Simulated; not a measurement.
Single-point calculation of Na3O2

System: Na3O2, multiplicity 2.
Method: UKS revPBE-d3bjatm/STO-3G.

The geometry comes from this level: PBE-D4/def2-SVP. Figures and captions count atoms from 1; the log counts them from 0 in places.

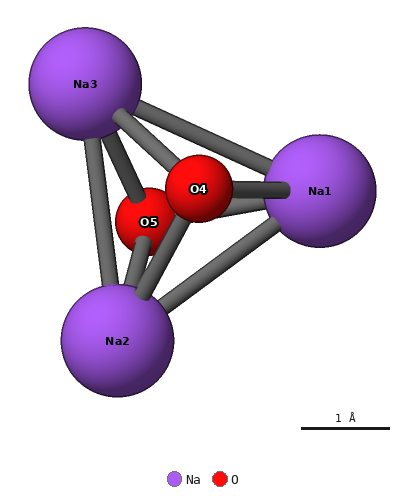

Figure 1. The input geometry (ball-and-stick view, seen at a tilt; atoms are numbered from 1 in the order of the input). Sticks mark near contacts.

## Key numbers

| quantity | value |
| --- | --- |
| outcome | converged |
| total energy | −17112.8523 eV |
| mean-field energy | −17112.6280 eV |
| dispersion energy | −0.2243 eV |
| ⟨S²⟩ | 0.767 |
| SCF solution under orbital rotations | stable |
| largest force (length of the vector) | 3.726 eV/Å |
| dipole moment | 0.00 D |
| hardware | 4 threads of Arm Neoverse V2, 23 GiB of memory available, shared host |
| wall time | 0.65 s (CPU time 2.3 s) |
| peak memory | 0.35 GiB |

## Input file
```yaml
crystal:
  periodic: [false, false, false]
  atoms:
    - {symbol: Na, position_ang: [-1.203024, -0.689289, -1.021756]}
    - {symbol: Na, position_ang: [1.356557, 0.806471, -0.689674]}
    - {symbol: Na, position_ang: [-0.153488, -0.117198, 1.711434]}
    - {symbol: O, position_ang: [-0.667716, 1.138197, 0.017921]}
    - {symbol: O, position_ang: [0.667671, -1.138182, -0.017925]}
basis:
  gaussian: {orbitals: STO-3G}
magnetization: {spin_polarized: true, initial_magnetization: 1}
hamiltonian: {xc: {name: revPBE}, dispersion: d3bjatm}
scf: {omitted_lower_state_checks: [starts]}
output: {forces: true}
```

Command:
```bash
dft run in.yaml --threads 4 --pin off --events-out ev --progress --plain --max-ram 3916MiB
```

## The program's output
```
Functional definition: revPBE
  name "revPBE"
  cite "Zhang & Yang, Phys. Rev. Lett. 80, 890 (1998) doi:10.1103/PhysRevLett.80.890"
  cite "Perdew, Burke & Ernzerhof, Phys. Rev. Lett. 77, 3865 (1996) doi:10.1103/PhysRevLett.77.3865"
  parameter kappa = 1.245
  parameter beta = 0.06672455060314922
  exchange = pbe_x(kappa = kappa, mu = beta*pi^2/3)
  correlation = pbe_c(beta = beta)
these checks for a lower state are left out or cut short: starts
400 factors; integrals over basis functions are off by at most 1.3e-4 eV
mean field evaluation 1: about -17102.7451 eV, gradient 3.3e1 eV
mean field evaluation 2: about -16894.2566 eV, gradient 1.4e2 eV
mean field evaluation 4: about -17112.3683 eV, gradient 6.2e0 eV
mean field evaluation 8: about -17112.6838 eV, gradient 6.5e-2 eV
mean field evaluation 16: about -17112.6280 eV, gradient 7.2e-5 eV
mean field -17112.62798019 eV, -628.8774789163 hartree, gradient 7.2e-5 eV, S^2 0.766994; 0 other end points of the search recorded, 0 dependent functions left out
the calculation of the forces begins
reference -17112.62800563 eV, -628.8774798512 hartree; 25, 24 occupied and 12, 13 virtual orbitals, 400 factors
Total energy: -17112.85226209 eV, -628.8857211238 hartree
Atom 0 at    -1.203024    -0.689289    -1.021756 Å, force     2.603071     1.490950     2.210688 eV/Å
Atom 1 at     1.356557     0.806471    -0.689674 Å, force    -2.935253    -1.744515     1.492075 eV/Å
Atom 2 at    -0.153488    -0.117198     1.711434 Å, force     0.331734     0.253893    -3.702746 eV/Å
Atom 3 at    -0.667716     1.138197     0.017921 Å, force     1.437113    -2.448677    -0.038208 eV/Å
Atom 4 at     0.667671    -1.138182    -0.017925 Å, force    -1.436665     2.448349     0.038191 eV/Å
Dipole moment:     0.000042    -0.000014     0.000001 e Å
Checks for a lower state left out: starts
```

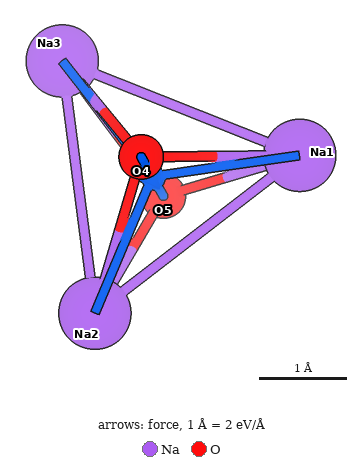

Figure 2. Forces on the atoms as blue arrows (ball-and-stick view, seen at a tilt; atoms are numbered from 1 in the order of the input). The largest act on all 3 Na atoms (3.73 eV/Å); O4, O5 (2.84 eV/Å). The geometry is not a stationary point of this energy.

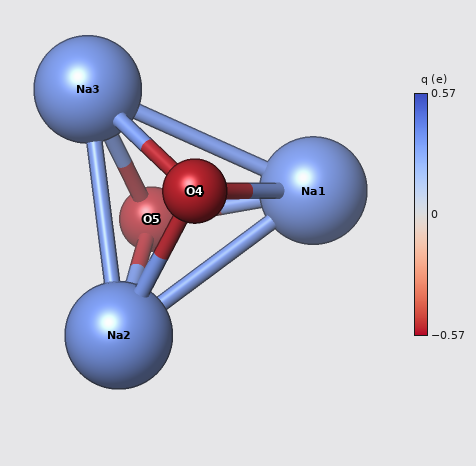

Figure 3. Mulliken charges, as the colour of each atom (ball-and-stick view, seen at a tilt; atoms are numbered from 1 in the order of the input; Mulliken charges depend strongly on the basis). By element: Na +0.36 and O −0.54 e.
